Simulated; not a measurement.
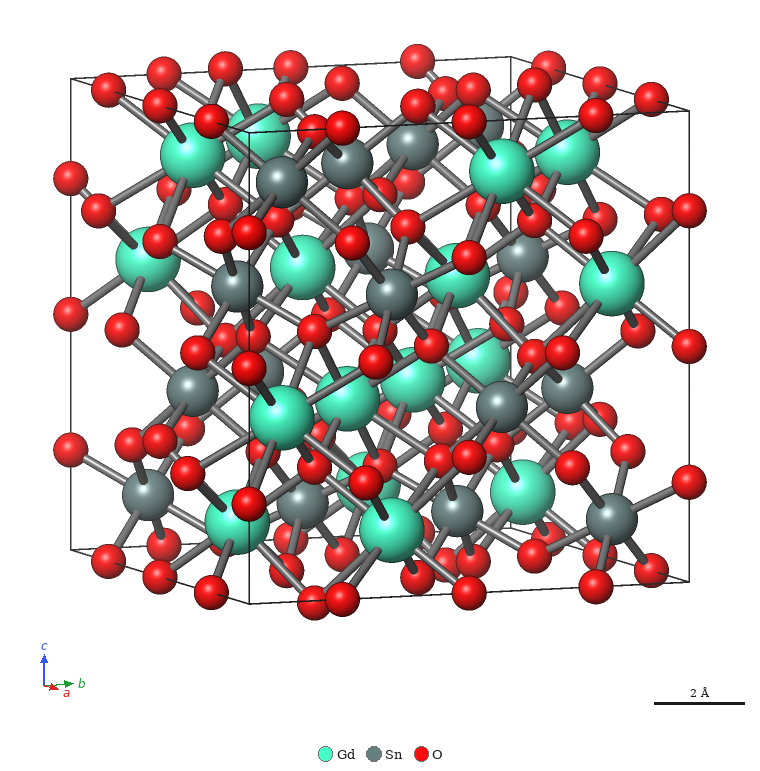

**Figure 1.** The structure (ball-and-stick view of the cell 4 times as large as that of the calculation, set on its symmetry axes, seen slightly off an axis; bonded neighbours outside the cell are drawn too).

# Gd$_{2}$Sn$_{2}$O$_{7}$: field-gradient calculation (part 1 of 3)

System: Gd$_{2}$Sn$_{2}$O$_{7}$ (22 atoms in the cell).
Method: DFT PBE, scalar-relativistic, plane waves, PAW, spin-polarised.

The structure derives from a Materials Project entry. Figures and captions count atoms from 1; the log counts them from 0 in places.

### Input
```yaml
crystal:
  lattice:
    - [0.0, 5.2879261687, 5.2879261687]
    - [5.2879261687, 0.0, 5.2879261687]
    - [5.2879261687, 5.2879261687, 0.0]
  atoms:
    - { symbol: Gd, position: [0.625, 0.625, 0.625], spin: 7.48 }
    - { symbol: Gd, position: [0.125, 0.625, 0.625], spin: 7.48 }
    - { symbol: Gd, position: [0.625, 0.625, 0.125], spin: -7.48 }
    - { symbol: Gd, position: [0.625, 0.125, 0.625], spin: -7.48 }
    - { symbol: Sn, position: [0.125, 0.125, 0.125] }
    - { symbol: Sn, position: [0.625, 0.125, 0.125] }
    - { symbol: Sn, position: [0.125, 0.125, 0.625] }
    - { symbol: Sn, position: [0.125, 0.625, 0.125] }
    - { symbol: O, position: [0.5, 0.5, 0.5] }
    - { symbol: O, position: [0.75, 0.75, 0.75] }
    - { symbol: O, position: [0.7880627019, 0.7880627019, 0.2119372981] }
    - { symbol: O, position: [0.0380627019, 0.0380627019, 0.4619372981] }
    - { symbol: O, position: [0.2119372981, 0.7880627019, 0.2119372981] }
    - { symbol: O, position: [0.2119372981, 0.7880627019, 0.7880627019] }
    - { symbol: O, position: [0.7880627019, 0.2119372981, 0.2119372981] }
    - { symbol: O, position: [0.7880627019, 0.2119372981, 0.7880627019] }
    - { symbol: O, position: [0.2119372981, 0.2119372981, 0.7880627019] }
    - { symbol: O, position: [0.4619372981, 0.0380627019, 0.0380627019] }
    - { symbol: O, position: [0.0380627019, 0.4619372981, 0.4619372981] }
    - { symbol: O, position: [0.4619372981, 0.4619372981, 0.0380627019] }
    - { symbol: O, position: [0.4619372981, 0.0380627019, 0.4619372981] }
    - { symbol: O, position: [0.0380627019, 0.4619372981, 0.0380627019] }
basis:
  ecutwfc: 420
  ecutrho_ratio: 4
kpoints:
  mp_grid: { grid: [4, 4, 4] }
hamiltonian:
  xc: pbe
scf:
  occupations: { method: gaussian, width: 0.05 }
  lower_state_search: "off"
output:
  forces: true
  stress: true
  eigenvalues: true
  populations: true
  efg:
    contact_densities: true
    quadrupole_moments_barn: { O: -0.02558, Sn: -0.132, Gd: 1.27 }
magnetization:
  spin_polarized: true
checkpoint:
  read: start.run
  write: ck
  compress: false
  write_wavefunctions: false
  write_every: 100000
```

Machine: 4 threads of Arm Neoverse V2, 24 GiB of memory available, shared host.

Command:
```bash
dft run input.yaml --threads 4 --pin off --max-ram 10240MiB --backend cpu --events-out ev --progress --plain --runs-dir out
```

### What the program printed
```
Gd: projections on atomic orbitals take those of the free atom [Kr 4d10] 4f7 5s2 5p6 5d1 6s2, of charge +0.00 (hamiltonian.pseudopotentials.projection_atoms); the dataset's partial waves leave at most 2.5e-4 of an orbital's norm unspanned inside its sphere
Sn, Gd: output.efg is read without spin–orbit coupling, which moves field gradients at and beside such atoms by some per cent and up to a factor of two; PAW files take it under magnetization.noncollinear and magnetization.spin_orbit
Engine: dft, aarch64-unknown-linux-gnu
Pseudopotentials: kind: paw
Pseudopotential: Gd, paw, valence charge 18, recommended cutoff 420 eV (normal), Gd.paw
Pseudopotential: Sn, paw, valence charge 14, recommended cutoff 420 eV (normal), Sn.paw
Pseudopotential: O, paw, valence charge 6, recommended cutoff 420 eV (normal), O.paw
Functional definition: PBE
  parameter kappa = 0.804
  parameter beta = 0.06672455060314922
  exchange = pbe_x(kappa = kappa, mu = beta*pi^2/3)
  correlation = pbe_c(beta = beta)
Crystal: 22 atoms, lattice volume = 295.724 Å³
Basis set: ecut = 420 eV, 5817 PW (Γ), exchange–correlation on 100×100×100 points (8 copies of the dense FFT grid, shifted against one another)
Bands: 146, of which v1, the nominal top of the filled ones, is band 106 counted from 1 (105 counted from 0)
Symmetry: 8 space group operations
Space group: Imma (ITA 74), of the structure as read, at distance tolerance 6.7e-5 Å
Magnetic group: BNS 141.555 (UNI 1215), of the structure as read, at distance tolerance 6.7e-5 Å
k-points: 18 of 64
Non-local potential: Gd, projectors of the file, l = 0: 3, l = 1: 2, l = 2: 2, l = 3: 3
Non-local potential: Sn, projectors of the file, l = 0: 2, l = 1: 2, l = 2: 2, l = 3: 2
Non-local potential: O, projectors of the file, l = 0: 2, l = 1: 2, l = 2: 1
PAW form: soft (Blöchl's): semilocal exchange-correlation on the pseudo side does not see the compensation charge
PAW one-centre angular grid: Gd, 590 points (default); XC on 64 Gauss nodes
PAW one-centre angular grid: Sn, 590 points (default); XC on 64 Gauss nodes
PAW one-centre angular grid: O, 110 points (default); XC on 64 Gauss nodes
Initial density: read from a saved state, or passed on in memory by an earlier SCF of this step, an earlier step, the calling program or the single point that the run made first
Starting moments: Σ|m| = 29.92 μB on 4 of 22 sites; this step starts from the density that it was given
Initial wavefunctions: pseudopotential atomic-orbital guess
Functional: x = pbe(κ = 0.804, μ = 0.2195149727645171), c = pbe(β = 0.06672455060314922)
iter 1 solved again at ethr=5.02e-8 eV; its pass at ethr=3.10e-3 eV (dr2=1.06e-4 eV) is discarded
SCF iter   1: F=—  HF=-69390.903470 eV  |F-HF|=—  |Δ(HF+E_count)|=         —  Δρ=6.37e-7 (↑6.37e-7 ↓5.11e-7)  dr2=3.04e-9  dr2_m=4.39e-11  M=0.000 μB ∫|m|=27.937 μB  β_m=0.30  ethr=5.02e-8  ⟨swp⟩=4.0  Hψ=35836  notcnv=0
eigensolver tolerance schedule: the retry pair's looser diagonalisation over-reported the residual by 35044.73 of it (diagonalisation noise at 1.31 of the residual, at the tolerance the schedule requests for it); recorded, not acted on — ethr = c·dr2/N_el stays at c = 1.0e-1
preconditioner: auto → Resta (q_TF=auto, 2.581 Å⁻¹)  ε∞=5.1  [insulator: Δε(μ)=2.730 eV  Ē_g=15.200 eV  σ=0.050 eV  W_gap=1.00  n_scr=64 (ndim 8)  ℏωp=30.8 eV  f_vac=0.047  D(μ)=0.00/eV (n_scr^D=0)  ε∞_Penn≈5.1]
spin=Collinear: Resta preconditioning applied to the charge; magnetization (m = ρ↑ − ρ↓) channel mixes plain (no charge-response kernel on spin).
SCF iter   2: F=—  HF=-69390.903307 eV  |F-HF|=—  |Δ(HF+E_count)|=   1.63e-4  Δρ=2.90e-7 (↑2.90e-7 ↓2.77e-7)  dr2=7.02e-10  dr2_m=1.70e-12  M=0.000 μB ∫|m|=27.937 μB  β_m=0.25  ethr=1.43e-12  ⟨swp⟩=8.8  Hψ=23988  notcnv=0
SCF iter   3: F=-69390.903307 eV  HF=-69390.903307 eV  |F-HF|=2.18e-10  |Δ(HF+E_count)|=  1.46e-10  Δρ=1.69e-7 (↑1.69e-7 ↓1.59e-7)  dr2=2.37e-10  dr2_m=7.30e-13  M=0.000 μB ∫|m|=27.937 μB  ethr=1.00e-12  ⟨swp⟩=1.0  Hψ=10656  notcnv=0
SCF 1 converged in 3 iterations: F = -69390.903307 eV  dr2 = 2.37e-10
  greatest PAW one-centre occupation: 0.999 electrons in one spin orbital (limit 2), on the Gd atom at site 3 (counted from 0), in its partial waves of l = 0
SCF converged after 3 iterations
Magnetization: 0.0000 μB (106.0000 up, 106.0000 down)
Absolute magnetization: 27.9388 μB (∫|ρ↑−ρ↓|, with the PAW one-centre terms)
Spin contamination: 14.0162 ħ² per cell (⟨S²⟩ above its minimum at these occupations)
Per-site moments (μB) at R_I (Å): [(6.796241773641306, 0.9445174190575855), (6.796241773641304, 0.9445174190575855), (-6.796241771809401, 0.9445174190575855), (-6.796241771809411, 0.9445174190575855), (-0.0001833892167408617, 0.8594101666797668), (-0.00018338921674084972, 0.8594101666797666), (0.0001833984445257964, 0.8594101666797666), (0.00018339844452524304, 0.8594101666797666), (6.692892950548509e-10, 0.9445174190575855), (6.692903532334529e-10, 0.9445174190575855), (-1.3499185192846135e-8, 0.8594101666797668), (-1.3499184821790521e-8, 0.8594101666797668), (-1.3499185134354029e-8, 0.8594101666797668), (-0.00031867308634741745, 0.8594101666797666), (0.0003186411850954192, 0.8594101666797668), (-1.3499184478395268e-8, 0.8594101666797666), (-1.3499184781236602e-8, 0.8594101666797668), (0.00031864118509477283, 0.8594101666797668), (-0.0003186730863478736, 0.8594101666797668), (-1.3499185152810244e-8, 0.8594101666797668), (-1.3499185044670706e-8, 0.8594101666797668), (-1.3499184735877235e-8, 0.8594101666797668)]
Free energy (F): -69390.903307 eV
Harris-Foulkes:  -69390.903307 eV  (|F-HF|=2.18e-10)
Internal energy: -69390.903307 eV  (E = F + TS)
E sigma→0 (E₀):  -69390.903307 eV
Fermi energy:    11.428480 eV
--- Per-component energies (eV) ---
  E_band       = -137.192325
  E_kinetic    = 4822.122399
  E_local      = -15057.341460  (includes V_loc(G=0)·N_el)
  E_nonlocal   = 1710.953563
  E_hartree    = 6751.764253
  E_xc         = -3491.720212
  E_vxc        = -2711.945810  (∫ρ·V_xc dr)
  E_paw        = -44600.677866  (= ΣΔE_a)
  E_vpaw       = -2404.543138  (= ΣTr[D̂ρ^β])
  E_aug_tail   = 0.034223  (compensation charges beyond the density's cutoff)
  E_ewald      = -19526.038208
  E_smearing   = -0.000000  (= −TS)
  E_closure    = 0.000000  (closes the sum)
  Σ components = -69390.903307   (vs F -69390.903307, Δ=0.00e0)
--- Forces (eV/Å), atoms counted from 1 ---
  atom   1  Gd     0.00000000     0.00000000     0.00000000
  atom   2  Gd     0.00000000     0.00000000     0.00000000
  atom   3  Gd     0.00000000     0.00000000     0.00000000
  atom   4  Gd     0.00000000     0.00000000     0.00000000
  atom   5  Sn     0.00000000     0.00000000     0.00000000
  atom   6  Sn     0.00000000    -0.00000000    -0.00000000
  atom   7  Sn     0.00000000    -0.00000000    -0.00000000
  atom   8  Sn     0.00000000     0.00000000    -0.00000000
  atom   9  O      0.00000004     0.00000000     0.00000000
  atom  10  O     -0.00000004    -0.00000000     0.00000000
  atom  11  O      0.00000005    -0.00000004    -0.00101213
  atom  12  O     -0.00000005    -0.00000004    -0.00101213
  atom  13  O      0.00000005     0.00101213     0.00000004
  atom  14  O      0.00012256     0.00000000    -0.00000000
  atom  15  O     -0.00012264     0.00000000     0.00000000
  atom  16  O      0.00000005    -0.00101213    -0.00000004
  atom  17  O      0.00000005     0.00000004     0.00101213
  atom  18  O      0.00012264    -0.00000000     0.00000000
  atom  19  O     -0.00012256    -0.00000000     0.00000000
  atom  20  O     -0.00000005     0.00000004     0.00101213
  atom  21  O     -0.00000005     0.00101213     0.00000004
  atom  22  O     -0.00000005    -0.00101213    -0.00000004
  max |Σ_I F_I| component: 4.34e-19 eV/Å
--- Stress (GPa, compression-positive) ---
       -0.034263      -0.000000      -0.000000
       -0.000000      -0.022127       0.000000
       -0.000000       0.000000      -0.022127
  P = ⅓ Tr σ = -0.0262 GPa (-0.262 kbar)
```

The run behind this (22 atoms in its input, 3 SCF iterations) took 34 s on 4 threads of Arm Neoverse V2. The machine was shared, and the program was a development build.
